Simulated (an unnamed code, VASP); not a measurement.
# Cu2O (Cuprite) in two plane-wave programs, part 2 of 2

Aim: how closely do two programs agree when they are given the same cell, functional and k mesh?  The cell comes out of the VASP series on this material, whose earlier steps may have relaxed, scaled or displaced it; both programs get it as it stands.

VASP 6.6.1 and the unnamed code.

So far. Step 2 (VASP: single point, PBE): The run ends at a pressure of -0.04 GPa. Step 3 (unnamed code: single point, PBE): The run ends at a pressure of -0.69 GPa.

## Step 7: VASP: band structure, PBE

Level of this step: PBE, no spin polarisation; plane waves and PAW (Cu, O) (VASP).

The same cell, functional, mesh and smearing now go to VASP, with its own data sets and cutoff.

File INCAR:

```
SYSTEM = Cu2O
PREC = Accurate
ENCUT = 520
EDIFF = 1E-06
NELM = 100
ISMEAR = 0
SIGMA = 0.05
LREAL = .FALSE.
ALGO = Normal
GGA = PE
NBANDS = 44
LASPH = .TRUE.
LORBIT = 11
LWAVE = .FALSE.
LCHARG = .FALSE.
KPAR = 4
```

File POSCAR:

```
Cu2O
1.0
    4.3078385414      0.0000000000      0.0000000000
    0.0000000000      4.3078385414      0.0000000000
    0.0000000000      0.0000000000      4.3078385414
Cu O
4 2
Direct
    0.2500000000      0.2500000000      0.2500000000
    0.2500000000      0.7500000000      0.7500000000
    0.7500000000      0.7500000000      0.2500000000
    0.7500000000      0.2500000000      0.7500000000
    0.0000000000      0.0000000000      0.0000000000
    0.5000000000      0.5000000000      0.5000000000
```

File KPOINTS:

```
Automatic mesh
0
Gamma
5 5 5
0 0 0
```

File KPOINTS_OPT:

```
Line mode
16
Line-mode
Reciprocal
  0.00000000   0.00000000   0.00000000 GAMMA
  0.00000000   0.50000000   0.00000000 X

  0.00000000   0.50000000   0.00000000 X
  0.50000000   0.50000000   0.00000000 M

  0.50000000   0.50000000   0.00000000 M
  0.00000000   0.00000000   0.00000000 GAMMA

  0.00000000   0.00000000   0.00000000 GAMMA
  0.50000000   0.50000000   0.50000000 R

  0.50000000   0.50000000   0.50000000 R
  0.00000000   0.50000000   0.00000000 X

  0.50000000   0.50000000   0.00000000 M
  0.50000000   0.50000000   0.50000000 R
```

The projector-augmented-wave data sets are Cu and O (PBE family, release 64).

Command:

```sh
> mpirun -np 4 vasp_std
```

Numbers of over 12 decimals in the logs are rounded to 6 here.

The program printed:

```text
[banner, memory and clock lines left out]
running    4 mpi-ranks, on    1 nodes
[...]
LDA part: xc-table for (Slater+PW92), standard interpolation
 POSCAR, INCAR and KPOINTS ok, starting setup
[...]
entering main loop
       N       E                     dE             d eps       ncg     rms          rms(c)
DAV:   1     0.550343456256E+03    0.55034E+03   -0.23590E+04   888   0.195E+03
DAV:   2     0.655912081914E+02   -0.48475E+03   -0.44690E+03   880   0.406E+02
DAV:   3    -0.277368942782E+02   -0.93328E+02   -0.87032E+02   924   0.187E+02
DAV:   4    -0.332546270233E+02   -0.55177E+01   -0.54322E+01  1176   0.550E+01
[...]
DAV:  12    -0.272866892847E+02    0.60617E-04   -0.35247E-04  1144   0.180E-01    0.126E-02
DAV:  13    -0.272866902871E+02   -0.10024E-05   -0.36661E-05  1136   0.701E-02    0.397E-03
DAV:  14    -0.272866904658E+02   -0.17865E-06   -0.48186E-06   956   0.293E-02
   1 F= -.27286690E+02 E0= -.27286690E+02  d E =-.571075E-12
 Start KPOINTS_OPT (optional k-point list driver)
k-point batch [1-10\96]
       N       E                     dE             ncg
DAV:   1     0.587547461147E+04    0.27552E+04      888
DAV:   2     0.117444546543E+04   -0.47010E+04      880
DAV:   3     0.285757808197E+03   -0.88869E+03      980
DAV:   4     0.227867791589E+03   -0.57890E+02     1160
[...]
DAV:   8     0.227009081665E+03   -0.26769E-04     1024
DAV:   9     0.227009080282E+03   -0.13834E-05      764
DAV:  10     0.227009080098E+03   -0.18391E-06      624
[...]
k-point batch [91-96\96]
       N       E                     dE             ncg
DAV:   1     0.111866408495E+05   -0.85604E+04      536
DAV:   2     0.838906538399E+04   -0.27976E+04      528
DAV:   3     0.787496165209E+04   -0.51410E+03      560
DAV:   4     0.784756209379E+04   -0.27400E+02      712
DAV:   5     0.784721189980E+04   -0.35019E+00      656
DAV:   6     0.784720395928E+04   -0.79405E-02      652
DAV:   7     0.784720363050E+04   -0.32878E-03      656
DAV:   8     0.784720361540E+04   -0.15102E-04      568
DAV:   9     0.784720361456E+04   -0.83784E-06      472
```

From OUTCAR (step 7):

```text
  Total        0.0690933      0.0690933      0.0690933     -0.0000000     -0.0000000      0.0000000
  in kB        1.3847411      1.3847411      1.3847411     -0.0000000     -0.0000000      0.0000000
  external PRESSURE =       1.3847411 kB  Pullay stress =       0.0000000 kB

 POSITION                                       TOTAL-FORCE (eV/Angst)
 -----------------------------------------------------------------------------------
      1.07696      1.07696      1.07696         0.000000      0.000000     -0.000000
      1.07696      3.23088      3.23088         0.000000      0.000000      0.000000
      3.23088      3.23088      1.07696         0.000000      0.000000      0.000000
      3.23088      1.07696      3.23088        -0.000000      0.000000     -0.000000
      0.00000      0.00000      0.00000        -0.000000     -0.000000     -0.000000
      2.15392      2.15392      2.15392        -0.000000     -0.000000     -0.000000
 -----------------------------------------------------------------------------------
    total drift:                               -0.000000      0.000000      0.000000

  FREE ENERGIE OF THE ION-ELECTRON SYSTEM (eV)
  ---------------------------------------------------
  free  energy   TOTEN  =       -27.2866904658 eV

  energy  without entropy=      -27.2866904658  energy(sigma->0) =      -27.28669047

[... 1 part as in an earlier step ...]

[... 2 further parts left out ...]
[key lines of the parts left out:]
E-fermi :   4.6334
```

The run ends at a pressure of 0.14 GPa.

## Step 8: Side by side

Compared:

```
                     quantity  unnamed  VASP  difference
               pressure (GPa)   -0.69   0.14       -0.83
gap over the path points (eV)   0.462  0.466      -0.005
```

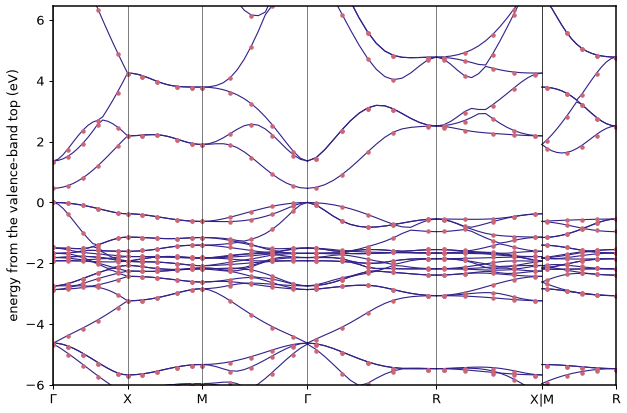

Bands from VASP (lines) and levels from the unnamed code (dots). Dots without a line are higher empty bands that the VASP plot leaves out.

Levels at points of the path, from each program's valence-band top (eV; 4 filled, then empty):

```
k (reciprocal lattice)                                 unnamed                                    VASP
     0.000 0.000 0.000     -1.48 0.00 0.00 0.00 0.46 1.33 1.33     -1.50 0.00 0.00 0.00 0.47 1.36 1.36
     0.000 0.100 0.000  -1.49 -0.38 -0.02 -0.02 0.55 1.48 1.73  -1.51 -0.38 -0.02 -0.02 0.55 1.52 1.76
     0.000 0.200 0.000  -1.50 -1.00 -0.09 -0.09 0.80 1.91 2.35  -1.52 -0.99 -0.09 -0.09 0.81 1.95 2.38
     0.000 0.300 0.000  -1.40 -1.40 -0.20 -0.20 1.19 2.54 2.68  -1.40 -1.40 -0.20 -0.20 1.21 2.57 2.70
     0.000 0.433 0.000  -1.18 -1.18 -0.35 -0.35 1.84 2.46 3.61  -1.18 -1.18 -0.34 -0.34 1.86 2.48 3.64
     0.000 0.500 0.000  -1.14 -1.14 -0.37 -0.37 2.17 2.17 4.23  -1.14 -1.14 -0.37 -0.37 2.19 2.19 4.25
     0.100 0.500 0.000  -1.15 -1.15 -0.40 -0.40 2.20 2.20 4.14  -1.15 -1.15 -0.40 -0.40 2.21 2.21 4.17
     0.200 0.500 0.000  -1.18 -1.18 -0.47 -0.47 2.21 2.21 3.95  -1.18 -1.18 -0.47 -0.47 2.23 2.23 3.98
     0.333 0.500 0.000  -1.19 -1.19 -0.57 -0.57 2.06 2.06 3.79  -1.19 -1.19 -0.57 -0.57 2.08 2.08 3.82
     0.433 0.500 0.000  -1.16 -1.16 -0.61 -0.61 1.92 1.92 3.77  -1.16 -1.16 -0.61 -0.61 1.94 1.94 3.79
```

Among the levels compared (up to four filled and three empty ones at each point), filled levels agree within 19 meV and empty ones within 39 meV. The unnamed code's pressure holds a Pulay correction of 0.39 GPa; VASP's holds none.

## Step 9: Further runs

An all-electron run, which needs no data sets, serves as referee.

| run | difference in gap over the path points (eV) |
| --- | --- |
| as above | -0.0045 |
| unnamed code's all-electron LAPW method | -2.0e-4 |

The further unnamed-code run took 24 s on 4 threads of Arm Neoverse V1, shared host.

## Step 10: What came out

```yaml
difference_in_gap_on_the_k_mesh_single_point_pbe: -0.0044 eV
difference_in_pressure_single_point_pbe: -0.66 GPa
difference_in_gap_over_the_path_points_band_structure_pbe: -0.0045 eV
difference_in_pressure_band_structure_pbe: -0.83 GPa
```

In words: The difference in pressure is -0.83 GPa (band structure, PBE), within the 1 GPa picked in this series as the mark of a large difference. For single point, PBE: with the unnamed code's all-electron LAPW method the difference in gap on the k mesh shrinks in size, from -0.0044 to -1.8e-4 eV. The all-electron run, which needs no data set, lies 1.8e-4 eV from VASP and 0.0042 eV from the unnamed code's PAW result, so it sides with VASP. For band structure, PBE: with the unnamed code's all-electron LAPW method the difference in gap over the path points shrinks in size, from -0.0045 to -2.0e-4 eV. The all-electron run, which needs no data set, lies 2.0e-4 eV from VASP and 0.0043 eV from the unnamed code's PAW result, so it sides with VASP. How closely two codes agree says nothing of how well the functional describes the real material.

[Lines on the potential files, build, host, timing and source positions are cut from VASP's logs without a mark.]

[Logs are printed without paths, hosts, clocks, repeated set-up lines and the standing remarks that a program may print on its own settings, such as how far it seeks lower states.]

[Hosts, paths, dates, database ids (printed as entryN), source tags and the programs' standing remarks are cut or masked in the printed files.]
